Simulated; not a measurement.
# Si3B2O3: a trial structure relaxed, part 2 of 3

The task: take a trial cell of Si3B2O3 to zero force and stress.

DFT PBE, scalar-relativistic, plane waves, PAW. The steps go on from the part before.

## Step 4: A loose first relaxation

File input.yaml:

```yaml
crystal:
  lattice:
    - [6.14946011, 0.0, 0.0]
    - [-3.07473006, 5.32558868, 0.0]
    - [0.0, 0.0, 2.59624092]
  atoms:
    - { symbol: Si, position: [0.41892511, 0.0, 0.5] }
    - { symbol: Si, position: [0.58107489, 0.58107489, 0.5] }
    - { symbol: Si, position: [0.0, 0.41892511, 0.5] }
    - { symbol: B, position: [0.33333333, 0.66666667, 0.0] }
    - { symbol: B, position: [0.66666667, 0.33333333, 0.0] }
    - { symbol: O, position: [0.76326603, 0.0, 0.0] }
    - { symbol: O, position: [0.23673397, 0.23673397, 0.0] }
    - { symbol: O, position: [0.0, 0.76326603, 0.0] }
basis:
  ecutwfc: 420
kpoints:
  mp_grid: { grid: [3, 3, 6] }
hamiltonian:
  xc: pbe
scf:
  occupations: { method: gaussian, width: 0.1 }
  lower_state_search: "off"
output:
  forces: true
  stress: true
  eigenvalues: true
relax:
  adjacent_minimum: "off"
  f_tol: 0.04
  max_steps: 70
  cell: { stress_tol: 0.4 }
```

Command:

```bash
$ dft run input.yaml --threads 1 --pin off --max-ram 2048MiB --backend cpu --events-out ev --progress --plain --runs-dir out
```

The program printed:

```text
Warning: RAYON_NUM_THREADS=1 ignored (pool sized by the plan → 1); use --threads N
Engine: dft, x86_64-unknown-linux-gnu
Pseudopotentials: kind: paw
Pseudopotential: Si, paw, valence charge 4, recommended cutoff 420 eV (normal), Si.paw
Pseudopotential: B, paw, valence charge 3, recommended cutoff 420 eV (normal), B.paw
Pseudopotential: O, paw, valence charge 6, recommended cutoff 420 eV (normal), O.paw
Functional definition: PBE
  parameter kappa = 0.804
  parameter beta = 0.06672455060314922
  exchange = pbe_x(kappa = kappa, mu = beta*pi^2/3)
  correlation = pbe_c(beta = beta)
Crystal: 8 atoms, lattice volume = 85.026 Å³
Basis set: ecut = 420 eV, 1647 PW (Γ), exchange–correlation on 90×90×36 points (8 copies of the dense FFT grid, shifted against one another)
Bands: 26, of which v1, the nominal top of the filled ones, is band 18 counted from 1 (17 counted from 0)
Symmetry: 12 space group operations
Space group: P-62m (ITA 189), of the structure as read, at distance tolerance 4.4e-5 Å
k-points: 12 of 54 (time reversal used)
Non-local potential: Si, projectors of the file, l = 0: 2, l = 1: 2, l = 2: 2
Non-local potential: B, projectors of the file, l = 0: 2, l = 1: 2, l = 2: 1
Non-local potential: O, projectors of the file, l = 0: 2, l = 1: 2, l = 2: 1
PAW form: soft (Blöchl's): semilocal exchange-correlation on the pseudo side does not see the compensation charge
PAW one-centre angular grid: Si, 110 points (default); XC on 64 Gauss nodes
PAW one-centre angular grid: B, 110 points (default); XC on 64 Gauss nodes
PAW one-centre angular grid: O, 110 points (default); XC on 64 Gauss nodes
Initial density: superposition of atomic densities (neutral atoms: chi_scale 0, normalization atom), corrected by the library's trained network
Initial wavefunctions: pseudopotential atomic-orbital guess
Functional: x = pbe(κ = 0.804, μ = 0.2195149727645171), c = pbe(β = 0.06672455060314922)
SCF iter   1: F=—  HF=-3907.959354 eV  |F-HF|=—  |Δ(HF+E_count)|=         —  Δρ=5.94e-3  dr2=1.69e-2  ethr=1.77e-3  ⟨swp⟩=7.0  Hψ=1723  notcnv=0  defer=1
preconditioner: auto → Kerker (q_TF=auto, 2.364 Å⁻¹)  [metal: Δε(μ)=0.033 eV  Ē_g=9.361 eV  σ=0.100 eV  W_gap=0.18  n_scr=18 (ndim 8)  ℏωp=24.2 eV  f_vac=0.001  D(μ)=6.80/eV (n_scr^D=74)]
SCF iter   2: F=—  HF=-3907.956699 eV  |F-HF|=—  |Δ(HF+E_count)|=   2.66e-3  Δρ=3.04e-3  dr2=6.01e-3  ethr=4.70e-5  ⟨swp⟩=1.8  Hψ=532  notcnv=0  defer=1
SCF iter   3: F=—  HF=-3907.955796 eV  |F-HF|=—  |Δ(HF+E_count)|=   9.02e-4  Δρ=5.31e-4  dr2=1.70e-4  ethr=1.67e-5  ⟨swp⟩=2.8  Hψ=530  notcnv=0  defer=1
SCF iter   4: F=—  HF=-3907.955794 eV  |F-HF|=—  |Δ(HF+E_count)|=   2.37e-6  Δρ=1.61e-4  dr2=1.58e-5  ethr=4.72e-7  ⟨swp⟩=2.2  Hψ=458  notcnv=0  defer=1
SCF iter   5: F=—  HF=-3907.955554 eV  |F-HF|=—  |Δ(HF+E_count)|=   2.40e-4  Δρ=3.61e-5  dr2=5.96e-7  ethr=4.38e-8  ⟨swp⟩=2.4  Hψ=502  notcnv=0  defer=1
SCF iter   6: F=-3907.955555 eV  HF=-3907.955555 eV  |F-HF|=1.55e-8  |Δ(HF+E_count)|=   3.34e-7  Δρ=1.13e-5  dr2=5.63e-8  ethr=2.78e-10  ⟨swp⟩=9.6  Hψ=1659  notcnv=0
SCF 1 converged in 6 iterations: F = -3907.955555 eV  dr2 = 5.63e-8
relax step   1: F+E_penalty+E_count = -3907.95555457 eV  Δ(F+E_penalty+E_count) = +0.000e0 eV  max|allowed force component| = 1.343e0 eV/Å  Δτ_max = 0.0000 Å  P = -12.454 GPa  Ω = 85.026 Å³  (6 SCF iters, dr2 threshold 1.00e-7 eV, accepted)
Crystal: 8 atoms, lattice volume = 78.869 Å³
Basis set: ecut = 420 eV, 1545 PW (Γ), exchange–correlation on 90×90×36 points (8 copies of the dense FFT grid, shifted against one another)
Initial density: handed on by an earlier stage of this run
Initial wavefunctions: those handed on with the density
iter 1 solved again at ethr=4.82e-4 eV; its pass at ethr=3.10e-3 eV (dr2=1.73e-1 eV) is discarded
SCF iter   1: F=—  HF=-3909.087715 eV  |F-HF|=—  |Δ(HF+E_count)|=         —  Δρ=1.99e-2  dr2=1.75e-1  ethr=4.82e-4  ⟨swp⟩=1.0  Hψ=2051  notcnv=0
preconditioner: auto → none  [insulator: Δε(μ)=0.115 eV  Ē_g=10.287 eV  σ=0.100 eV  W_gap=0.50  n_scr=12 (ndim 8)  ℏωp=25.1 eV  f_vac=0.000  D(μ)=3.10/eV (n_scr^D=20)  ε∞_Penn≈6.9]
SCF iter   2: F=—  HF=-3909.063265 eV  |F-HF|=—  |Δ(HF+E_count)|=   2.44e-2  Δρ=7.92e-3  dr2=2.30e-2  ethr=4.82e-4  ⟨swp⟩=3.0  Hψ=553  notcnv=0
SCF iter   3: F=—  HF=-3909.063737 eV  |F-HF|=—  |Δ(HF+E_count)|=   4.71e-4  Δρ=1.23e-3  dr2=4.85e-4  ethr=6.40e-5  ⟨swp⟩=2.1  Hψ=527  notcnv=0
SCF iter   4: F=—  HF=-3909.063705 eV  |F-HF|=—  |Δ(HF+E_count)|=   3.14e-5  Δρ=2.20e-4  dr2=5.65e-5  ethr=1.35e-6  ⟨swp⟩=2.4  Hψ=480  notcnv=0
SCF iter   5: F=—  HF=-3909.063693 eV  |F-HF|=—  |Δ(HF+E_count)|=   1.26e-5  Δρ=4.54e-5  dr2=1.12e-6  ethr=1.57e-7  ⟨swp⟩=2.1  Hψ=470  notcnv=0
SCF iter   6: F=-3909.063693 eV  HF=-3909.063693 eV  |F-HF|=1.03e-8  |Δ(HF+E_count)|=   8.88e-8  Δρ=1.04e-5  dr2=3.90e-8  ethr=2.22e-9  ⟨swp⟩=6.7  Hψ=1414  notcnv=0
SCF 2 converged in 6 iterations: F = -3909.063693 eV  dr2 = 3.90e-8
relax step   2: F+E_penalty+E_count = -3909.06369288 eV  Δ(F+E_penalty+E_count) = -1.108e0 eV  max|allowed force component| = 6.664e-1 eV/Å  Δτ_max = 0.1929 Å  P = -0.577 GPa  Ω = 78.869 Å³  energy of the carried Pulay correction = +1.935e-2 eV  (6 SCF iters, dr2 threshold 8.00e-7 eV, accepted)
Crystal: 8 atoms, lattice volume = 76.861 Å³
Basis set: ecut = 420 eV, 1473 PW (Γ), exchange–correlation on 90×90×36 points (8 copies of the dense FFT grid, shifted against one another)
iter 1 solved again at ethr=4.44e-4 eV; its pass at ethr=3.10e-3 eV (dr2=1.60e-1 eV) is discarded
SCF iter   1: F=—  HF=-3909.274724 eV  |F-HF|=—  |Δ(HF+E_count)|=         —  Δρ=1.38e-2  dr2=1.59e-1  ethr=4.44e-4  ⟨swp⟩=1.0  Hψ=1904  notcnv=0
preconditioner: auto → none  [insulator: Δε(μ)=0.110 eV  Ē_g=10.677 eV  σ=0.100 eV  W_gap=0.56  n_scr=12 (ndim 8)  ℏωp=25.4 eV  f_vac=0.000  D(μ)=3.16/eV (n_scr^D=20)  ε∞_Penn≈6.7]
SCF iter   2: F=—  HF=-3909.238239 eV  |F-HF|=—  |Δ(HF+E_count)|=   3.65e-2  Δρ=5.23e-3  dr2=1.23e-2  ethr=4.42e-4  ⟨swp⟩=2.2  Hψ=558  notcnv=0
SCF iter   3: F=—  HF=-3909.237159 eV  |F-HF|=—  |Δ(HF+E_count)|=   1.08e-3  Δρ=2.36e-3  dr2=1.91e-3  ethr=3.43e-5  ⟨swp⟩=2.6  Hψ=484  notcnv=0
SCF iter   4: F=—  HF=-3909.237334 eV  |F-HF|=—  |Δ(HF+E_count)|=   1.75e-4  Δρ=4.69e-4  dr2=6.09e-5  ethr=5.31e-6  ⟨swp⟩=2.2  Hψ=520  notcnv=0
SCF iter   5: F=—  HF=-3909.237201 eV  |F-HF|=—  |Δ(HF+E_count)|=   1.32e-4  Δρ=4.26e-5  dr2=9.36e-7  ethr=1.69e-7  ⟨swp⟩=2.6  Hψ=494  notcnv=0
SCF iter   6: F=-3909.237201 eV  HF=-3909.237201 eV  |F-HF|=8.57e-9  |Δ(HF+E_count)|=   1.76e-7  Δρ=7.62e-6  dr2=1.51e-8  ethr=2.22e-9  ⟨swp⟩=6.3  Hψ=1421  notcnv=0
SCF 3 converged in 6 iterations: F = -3909.237201 eV  dr2 = 1.51e-8
relax step   3: F+E_penalty+E_count = -3909.23720130 eV  Δ(F+E_penalty+E_count) = -1.735e-1 eV  max|allowed force component| = 1.035e0 eV/Å  Δτ_max = 0.1447 Å  P = +4.137 GPa  Ω = 76.861 Å³  energy of the carried Pulay correction = +2.598e-2 eV  (6 SCF iters, dr2 threshold 8.00e-7 eV, accepted)
[... from here on, the SCF cycles and remarks between the steps are left out ...]
relax step   4: F+E_penalty+E_count = -3910.02042138 eV  Δ(F+E_penalty+E_count) = -7.832e-1 eV  max|allowed force component| = 2.428e0 eV/Å  Δτ_max = 0.1905 Å  P = +7.534 GPa  Ω = 73.454 Å³  energy of the carried Pulay correction = +3.761e-2 eV  (6 SCF iters, dr2 threshold 8.00e-7 eV, accepted)
relax step   5: F+E_penalty+E_count = -3911.40194910 eV  Δ(F+E_penalty+E_count) = -1.382e0 eV  max|allowed force component| = 2.425e0 eV/Å  Δτ_max = 0.1938 Å  P = +11.304 GPa  Ω = 70.831 Å³  energy of the carried Pulay correction = +4.692e-2 eV  (6 SCF iters, dr2 threshold 8.00e-7 eV, accepted)
relax step   6: F+E_penalty+E_count = -3912.08092793 eV  Δ(F+E_penalty+E_count) = -6.790e-1 eV  max|allowed force component| = 9.162e-1 eV/Å  Δτ_max = 0.1941 Å  P = +6.641 GPa  Ω = 72.558 Å³  energy of the carried Pulay correction = +4.076e-2 eV  (6 SCF iters, dr2 threshold 8.00e-7 eV, accepted)
relax step   7: F+E_penalty+E_count = -3912.17758874 eV  Δ(F+E_penalty+E_count) = -9.666e-2 eV  max|allowed force component| = 5.176e-1 eV/Å  Δτ_max = 0.0599 Å  P = -0.951 GPa  Ω = 76.520 Å³  energy of the carried Pulay correction = +2.712e-2 eV  (7 SCF iters, dr2 threshold 8.00e-7 eV, accepted)
relax step   8: F+E_penalty+E_count = -3912.22749854 eV  Δ(F+E_penalty+E_count) = -4.991e-2 eV  max|allowed force component| = 6.039e-2 eV/Å  Δτ_max = 0.0319 Å  P = +0.628 GPa  Ω = 76.007 Å³  energy of the carried Pulay correction = +2.885e-2 eV  (6 SCF iters, dr2 threshold 8.00e-7 eV, accepted)
relax step   9: F+E_penalty+E_count = -3912.22795734 eV  Δ(F+E_penalty+E_count) = -4.588e-4 eV  max|allowed force component| = 2.914e-2 eV/Å  Δτ_max = 0.0030 Å  P = +0.193 GPa  Ω = 76.265 Å³  energy of the carried Pulay correction = +2.798e-2 eV  (6 SCF iters, dr2 threshold 8.00e-7 eV, accepted)
relax step  10: F+E_penalty+E_count = -3912.21394228 eV  Δ(F+E_penalty+E_count) = +1.402e-2 eV  max|allowed force component| = 2.887e-2 eV/Å  Δτ_max = 0.0000 Å  P = -0.217 GPa  Ω = 76.265 Å³  stress off target by 5.73e-1 GPa  SCF on the basis re-selected at this cell (its energy is not comparable with the rows above)  (6 SCF iters)
relax step  11: F+E_penalty+E_count = -3912.21458587 eV  Δ(F+E_penalty+E_count) = -6.436e-4 eV  max|allowed force component| = 2.525e-2 eV/Å  Δτ_max = 0.0036 Å  P = -0.131 GPa  Ω = 76.131 Å³  energy of the carried Pulay correction = +4.117e-4 eV  (6 SCF iters, dr2 threshold 8.00e-7 eV, accepted)
iter 1 solved again at ethr=2.19e-7 eV; its pass at ethr=3.10e-3 eV (dr2=7.87e-5 eV) is discarded
SCF iter   1: F=—  HF=-3912.214010 eV  |F-HF|=—  |Δ(HF+E_count)|=         —  Δρ=2.31e-5  dr2=5.46e-8  ethr=2.19e-7  ⟨swp⟩=3.2  Hψ=2388  notcnv=0
eigensolver tolerance schedule: the retry pair's looser diagonalisation over-reported the residual by 1441.62 of it (diagonalisation noise at 0.11 of the residual, at the tolerance the schedule requests for it); recorded, not acted on — ethr = c·dr2/N_el stays at c = 1.0e-1
preconditioner: auto → Kerker (q_TF=auto, 2.408 Å⁻¹)  [metal: Δε(μ)=0.126 eV  Ē_g=11.732 eV  σ=0.100 eV  W_gap=0.48  n_scr=12 (ndim 8)  ℏωp=25.5 eV  f_vac=0.000  D(μ)=5.85/eV (n_scr^D=74)]
SCF iter   2: F=—  HF=-3912.213990 eV  |F-HF|=—  |Δ(HF+E_count)|=   2.00e-5  Δρ=1.19e-5  dr2=1.29e-8  ethr=1.52e-10  ⟨swp⟩=2.2  Hψ=534  notcnv=0
iter 3 did not close the SCF: its close was put off for the readings that it lacked (scf_convergence_deferred on its scf_iter line)
SCF iter   3: F=-3912.213990 eV  HF=-3912.213990 eV  |F-HF|=9.46e-11  |Δ(HF+E_count)|=   3.85e-8  Δρ=1.30e-6  dr2=4.89e-10  ethr=3.59e-11  ⟨swp⟩=2.1  Hψ=497  notcnv=0
iter 4 did not close the SCF: its close was put off for the readings that it lacked (scf_convergence_deferred on its scf_iter line)
SCF iter   4: F=-3912.213990 eV  HF=-3912.213990 eV  |F-HF|=7.28e-12  |Δ(HF+E_count)|=  3.43e-10  Δρ=1.89e-7  dr2=1.72e-11  ethr=1.36e-12  ⟨swp⟩=2.6  Hψ=506  notcnv=0
iter 5 did not close the SCF: its close was put off for the readings that it lacked (scf_convergence_deferred on its scf_iter line)
SCF iter   5: F=-3912.213990 eV  HF=-3912.213990 eV  |F-HF|=1.82e-12  |Δ(HF+E_count)|=  1.82e-12  Δρ=4.29e-8  dr2=3.51e-12  ethr=1.00e-12  ⟨swp⟩=1.0  Hψ=312  notcnv=0
iter 6 did not close the SCF: its close was put off for the readings that it lacked (scf_convergence_deferred on its scf_iter line)
SCF iter   6: F=-3912.213990 eV  HF=-3912.213990 eV  |F-HF|=0.00e0  |Δ(HF+E_count)|=    0.00e0  Δρ=8.86e-9  dr2=9.02e-14  ethr=1.00e-12  ⟨swp⟩=1.0  Hψ=312  notcnv=0
SCF iter   7: F=-3912.213990 eV  HF=-3912.213990 eV  |F-HF|=1.36e-12  |Δ(HF+E_count)|=    0.00e0  Δρ=2.77e-9  dr2=5.08e-15  ethr=1.00e-12  ⟨swp⟩=1.1  Hψ=682  notcnv=0
SCF 12 converged in 7 iterations: F = -3912.213990 eV  dr2 = 5.08e-15
relax step  12: F+E_penalty+E_count = -3912.21398960 eV  Δ(F+E_penalty+E_count) = +5.963e-4 eV  max|allowed force component| = 2.532e-2 eV/Å  Δτ_max = 0.0000 Å  P = -0.138 GPa  Ω = 76.131 Å³  stress off target by 1.47e-1 GPa  SCF on the basis re-selected at this cell (its energy is not comparable with the rows above)  (7 SCF iters)
basis re-selected at this cell: Δ(F+E_penalty+E_count) = +5.963e-4 eV, ΔP = -0.007 GPa vs the last step (what re-selecting the basis moved, of the pressure what is left beyond the Pulay correction that the steps carried, after the strain that the cell walked since its last selection, with what the two solves' SCF thresholds leave and, on support functions, any second-order correction that the steps lacked; it is no measure of the basis error at this ecutwfc). This SCF's stress stands 1.47e-1 GPa from its target on what of the cell is left free (relax.cell.stress_tol is 4.00e-1 GPa) and its largest allowed force component is 2.53e-2 eV/Å (relax.f_tol is 4.00e-2 eV/Å): within both
SCF converged after 7 iterations
Free energy (F): -3912.213990 eV
Harris-Foulkes:  -3912.213990 eV  (|F-HF|=1.36e-12)
Internal energy: -3912.184729 eV  (E = F + TS)
E sigma→0 (E₀):  -3912.199359 eV
Entropy (-TS):   -0.029261 eV (-3.658 meV/atom)
Fermi energy:    10.352208 eV
--- Per-component energies (eV) ---
  E_band       = 91.332125
  E_kinetic    = 739.259689
  E_local      = -1237.438939  (includes V_loc(G=0)·N_el)
  E_nonlocal   = 242.743419
  E_hartree    = 481.487365
  E_xc         = -450.713049
  E_vxc        = -499.146671  (∫ρ·V_xc dr)
  E_paw        = -2166.502931  (= ΣΔE_a)
  E_vpaw       = -117.067265  (= ΣTr[D̂ρ^β])
  E_aug_tail   = 0.007163  (compensation charges beyond the density's cutoff)
  E_ewald      = -1521.027446
  E_smearing   = -0.029261  (= −TS)
  E_closure    = 0.000000  (closes the sum)
  Σ components = -3912.213990   (vs F -3912.213990, Δ=0.00e0)
--- Forces (eV/Å), atoms counted from 1 ---
  atom   1  Si    -0.02532173    -0.00000000     0.00000000
  atom   2  Si     0.01266086     0.02192926     0.00000000
  atom   3  Si     0.01266086    -0.02192926     0.00000000
  atom   4  B     -0.00000000     0.00000000    -0.00000000
  atom   5  B     -0.00000000     0.00000000     0.00000000
  atom   6  O     -0.01088866    -0.00000000    -0.00000000
  atom   7  O      0.00544433     0.00942985     0.00000000
  atom   8  O      0.00544433    -0.00942985    -0.00000000
  max |Σ_I F_I| component: 2.41e-16 eV/Å
--- Stress (GPa, compression-positive) ---
       -0.146877       0.000000       0.000000
        0.000000      -0.146877      -0.000000
        0.000000      -0.000000      -0.119537
  P = ⅓ Tr σ = -0.1378 GPa (-1.378 kbar)
--- Band table (eV; the first three rows and the last of 12) ---
  k-point 0: bands = ["-11.6334", "-9.8247", "-9.8247", "-1.3336", "-1.3336", "-0.7356", "0.6659", "3.9124", "5.9169", "5.9169", "6.6151", "6.6151", "6.6705", "7.1353", "7.9441", "7.9441", "9.8074", "9.8074", "10.6199", "13.6280", "13.6280", "15.3208", "16.9453", "17.4906", "18.2173", "18.2173"]
  k-point 1: bands = ["-11.2417", "-9.5000", "-9.5000", "-0.7970", "-0.7970", "-0.2050", "1.1987", "3.6554", "5.6392", "5.9341", "5.9341", "6.4752", "6.4752", "6.8926", "7.0736", "7.0736", "10.4124", "10.4124", "10.9467", "13.8928", "14.0604", "14.0604", "14.8396", "16.0093", "16.0093", "16.3182"]
  k-point 2: bands = ["-10.2895", "-8.7389", "-8.7389", "0.5203", "0.6176", "0.6176", "2.1425", "2.7230", "3.3874", "3.3874", "5.6205", "7.1431", "7.1431", "7.1454", "7.9662", "7.9662", "8.7980", "11.0613", "11.2480", "11.2480", "11.9427", "11.9427", "12.9485", "15.5507", "15.5507", "16.1267"]
  k-point 11: bands = ["-9.6210", "-8.3190", "-8.3190", "-0.1551", "1.6359", "1.6359", "1.6877", "1.6877", "4.7702", "5.2454", "5.5647", "5.5647", "6.0026", "6.0026", "7.6751", "9.3569", "9.3569", "9.8880", "10.7650", "10.7650", "11.3145", "11.3145", "13.7225", "13.8271", "14.9269", "14.9269"]
--- Relaxed structure (10 steps of the walk, 10 accepted, 2 SCFs on fresh bases) ---
  F+E_penalty+E_count = -3912.21398960 eV   max|allowed force component| = 2.532e-2 eV/Å   (the final SCF, on the basis selected at the relaxed cell)
  cell:  # Å, volume = 76.1315 Å³
    - [5.996797567182042, 2.815086809226491e-9, 0.0]
    - [-2.998398786028957, 5.193379033124823, 0.0]
    - [0.0, 0.0, 2.444526351630903]
  atoms:
    - { symbol: Si, position: [0.29752169487138735, 1.1042470386442276e-17, 0.4999999999999999] }
    - { symbol: Si, position: [0.7024783051286123, 0.7024783051286123, 0.4999999999999999] }
    - { symbol: Si, position: [2.7755575615628914e-17, 0.29752169487138747, 0.4999999999999999] }
    - { symbol: B, position: [0.33333333333333315, 0.6666666666666664, 0.0] }
    - { symbol: B, position: [0.6666666666666663, 0.3333333333333332, 0.0] }
    - { symbol: O, position: [0.7706101302595519, 1.535433022343514e-18, 0.0] }
    - { symbol: O, position: [0.22938986974044798, 0.22938986974044798, 0.0] }
    - { symbol: O, position: [5.551115123125783e-17, 0.7706101302595519, 0.0] }
```

Wall time 18 s (1 thread of Intel Xeon 6975P-C (Granite Rapids), shared host); peak memory 0.37 GiB.

Relaxation path:

| step | E - E(step 1) (eV/cell) | largest force component (eV/Å) | pressure (GPa) | volume (Å³) |
| --- | --- | --- | --- | --- |
| 1 | 0.0000 | 1.3429 | -12.45 | 85.03 |
| 2 | -1.1081 | 0.6664 | -0.58 | 78.87 |
| 3 | -1.2816 | 1.0348 | 4.14 | 76.86 |
| 4 | -2.0649 | 2.4283 | 7.53 | 73.45 |
| 5 | -3.4464 | 2.4250 | 11.30 | 70.83 |
| 6 | -4.1254 | 0.9162 | 6.64 | 72.56 |
| 7 | -4.2220 | 0.5176 | -0.95 | 76.52 |
| 8 | -4.2719 | 0.0604 | 0.63 | 76.01 |
| 9 | -4.2724 | 0.0291 | 0.19 | 76.27 |
| 10 | -4.2584 | 0.0289 | -0.22 | 76.27 |
| 11 | -4.2590 | 0.0253 | -0.13 | 76.13 |
| 12 | -4.2584 | 0.0253 | -0.14 | 76.13 |

Step 1 is the start. Steps 10, 12 each repeat the geometry before them on a plane-wave basis chosen anew, so the energy can jump there without any move.

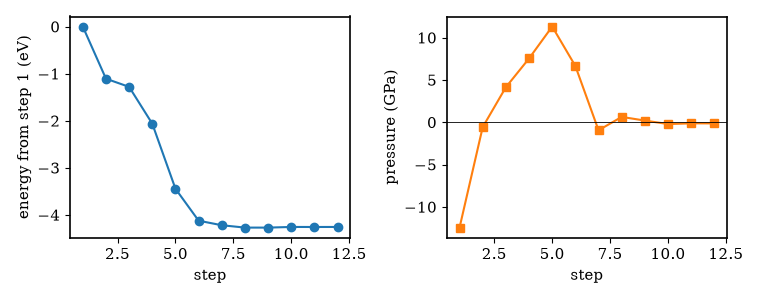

Energy and pressure along the relaxation.

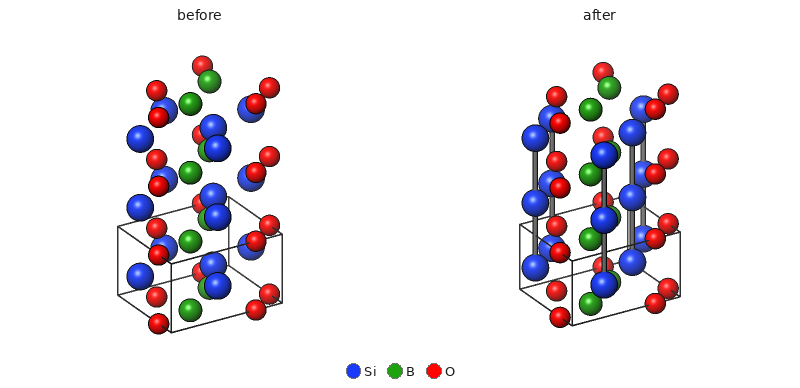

Before and after, at one scale.

|  | before | after | change |
| --- | --- | --- | --- |
| a (Å) | 6.149 | 5.997 | -2.5 % |
| b (Å) | 6.149 | 5.997 | -2.5 % |
| c (Å) | 2.596 | 2.445 | -5.8 % |
| volume (Å³/atom) | 10.63 | 9.52 | -10.5 % |
| shortest distance (Å) | 2.255 | 2.029 | -10.0 % |
| space group (0.01 Å) | P-62m | P-62m | same |

The run keeps the 12 symmetry operations of the start, so it could not have lowered the symmetry.

## Step 5: Spin check on a coarse mesh

File input.yaml:

```yaml
crystal:
  lattice:
    - [5.9967975672, 0.0, 0.0]
    - [-2.9983987836, 5.1933790345, 0.0]
    - [0.0, 0.0, 2.4445263516]
  atoms:
    - { symbol: Si, position: [0.2975216949, 0.0, 0.5] }
    - { symbol: Si, position: [0.7024783051, 0.7024783051, 0.5] }
    - { symbol: Si, position: [0.0, 0.2975216949, 0.5] }
    - { symbol: B, position: [0.3333333333, 0.6666666667, 0.0] }
    - { symbol: B, position: [0.6666666667, 0.3333333333, 0.0] }
    - { symbol: O, position: [0.7706101303, 0.0, 0.0], spin: 1.0 }
    - { symbol: O, position: [0.2293898697, 0.2293898697, 0.0], spin: 1.0 }
    - { symbol: O, position: [0.0, 0.7706101303, 0.0], spin: 1.0 }
basis:
  ecutwfc: 420
kpoints:
  mp_grid: { grid: [3, 3, 8] }
hamiltonian:
  xc: pbe
scf:
  occupations: { method: gaussian, width: 0.1 }
  lower_state_search: "off"
output:
  forces: true
  stress: true
  eigenvalues: true
  populations: true
magnetization:
  spin_polarized: true
```

Command:

```bash
$ dft run input.yaml --threads 1 --pin off --max-ram 2048MiB --backend cpu --events-out ev --progress --plain --runs-dir out
```

The program printed (excerpt; [...] marks lines left out):

```text
[...]
SCF converged after 15 iterations
Magnetization: -0.0000 μB (18.0000 up, 18.0000 down)
Absolute magnetization: 0.0000 μB (∫|ρ↑−ρ↓|, with the PAW one-centre terms)
Spin contamination: 0.0000 ħ² per cell (⟨S²⟩ above its minimum at these occupations)
[...]
Free energy (F): -3912.336205 eV
[...]
E sigma→0 (E₀):  -3912.329808 eV
Entropy (-TS):   -0.012796 eV (-1.599 meV/atom)
Fermi energy:    10.411667 eV
[...]
--- Band table (eV; the first three rows and the last of 30) ---
[... band rows left out ...]
[...]
--- Löwdin populations: 8 sites ---
  site symbol       q [e]    m [muB]
     0     Si      2.9827    -0.0000
     1     Si      2.9827    -0.0000
     2     Si      2.9827    -0.0000
     3      B      3.2829     0.0000
     4      B      3.2829     0.0000
     5      O      6.6606    -0.0000
     6      O      6.6606    -0.0000
     7      O      6.6606    -0.0000
  spilling = 0.014003 (of n_electrons = 36.000000)
```

It took 6.5 s on 1 thread of Intel Xeon 6975P-C (Granite Rapids), shared host; peak memory 0.37 GiB.

By site:

```
atom  Löwdin electrons
 Si1              2.98
 Si2              2.98
 Si3              2.98
  B4              3.28
  B5              3.28
  O6              6.66
  O7              6.66
  O8              6.66
```

The Löwdin counts miss 0.50 of the 36 electrons, which the atomic orbitals do not span, so they are no charges.

The same cell is solved with trial moments on O. The largest site moment that stays is 0.00 μB and the cell's total 0.00 μB. The workflow keeps spin only above 0.25 μB on a site, so the next run goes without spin.

[end of part 2 of 3]
